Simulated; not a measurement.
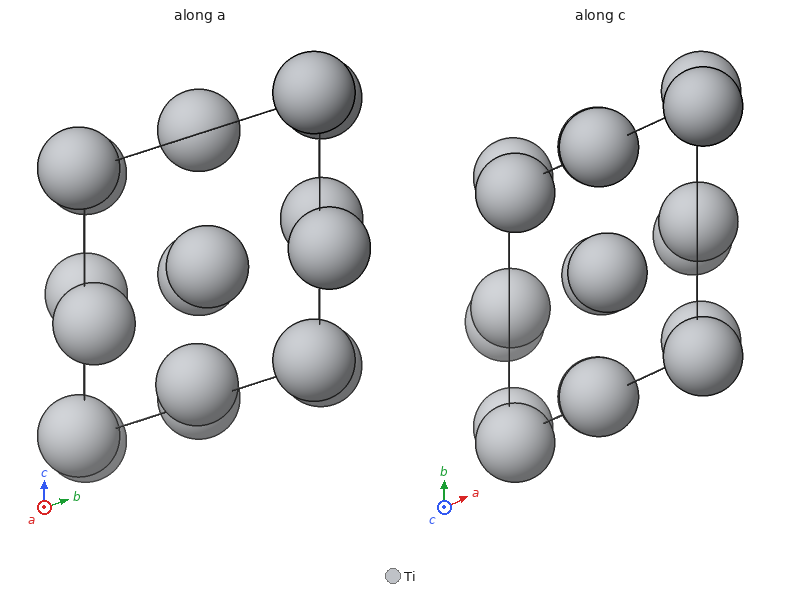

A spheres-only rendering, viewed along the a axis and along the c axis. The edges of the simulation cell are marked. Some neighbours outside the box are added.

The calculation's input:
```yaml
crystal:
  lattice:
    - [-3.6798255243, 3.6423640224, -0.7587592776]
    - [-0.2104282998, 4.1906950001, -4.4961047327]
    - [-4.4834884163, -0.0449036144, -4.751436647]
  atoms:
    - { symbol: Ti, position: [0.0068582893, 0.5223149338, 0.4928713144] }
    - { symbol: Ti, position: [0.0212104957, 0.0404594553, 0.416194904] }
    - { symbol: Ti, position: [-0.0225158511, 0.4782256596, 0.064749576] }
    - { symbol: Ti, position: [0.0317118503, -0.0248200216, 0.0154914226] }
    - { symbol: Ti, position: [0.4915060319, 0.486585569, 0.4746783008] }
    - { symbol: Ti, position: [0.4706223178, 0.0077639006, 0.5354562811] }
    - { symbol: Ti, position: [0.5229292889, 0.4857565401, 0.0126397596] }
    - { symbol: Ti, position: [0.4776775771, 0.0037139633, -0.0120815584] }
basis:
  ecutwfc: 420
kpoints:
  mp_grid: { grid: [10, 10, 10] }
hamiltonian:
  xc: pbesol
scf:
  occupations: { method: gaussian, width: 0.15 }
output:
  forces: true
  stress: true
  eigenvalues: true
```
Run as:
```sh
dft run input.yaml --threads 2 --pin off --max-ram 5120MiB --backend cpu --events-out ev --progress --plain --runs-dir out
```

Computed with DFT PBEsol, scalar-relativistic, plane waves, PAW. Settings: a kinetic-energy cutoff of 420 eV, Brillouin-zone sampling on a 10×10×10 mesh, Gaussian smearing of 0.15 eV, no spin polarisation.

What is the electronic character?

A metal: bands cross the Fermi level.

Would the cell expand or shrink if it could?

The computed pressure is 9.4 GPa (compressed: it would expand). The stress isn't hydrostatic: its largest component is 11.0 GPa.

Provenance: a structure as deposited in the Crystallography Open Database. The cell was then strained or its atoms displaced on purpose. The program was used for an electronic-structure calculation on it.

At this level of theory the run's own cell isn't at rest (compressed, at 9 GPa and forces up to 3.4 eV/Å), so its distances can differ from those at equilibrium, the more so the softer the solid.

Cost: the PBEsol single point behind this (8 atoms in its input) needed 2.8 min of wall time on 2 threads of Arm Neoverse V1, with a peak memory of 2.4 GiB. The host was shared with other jobs. The program was a development build.
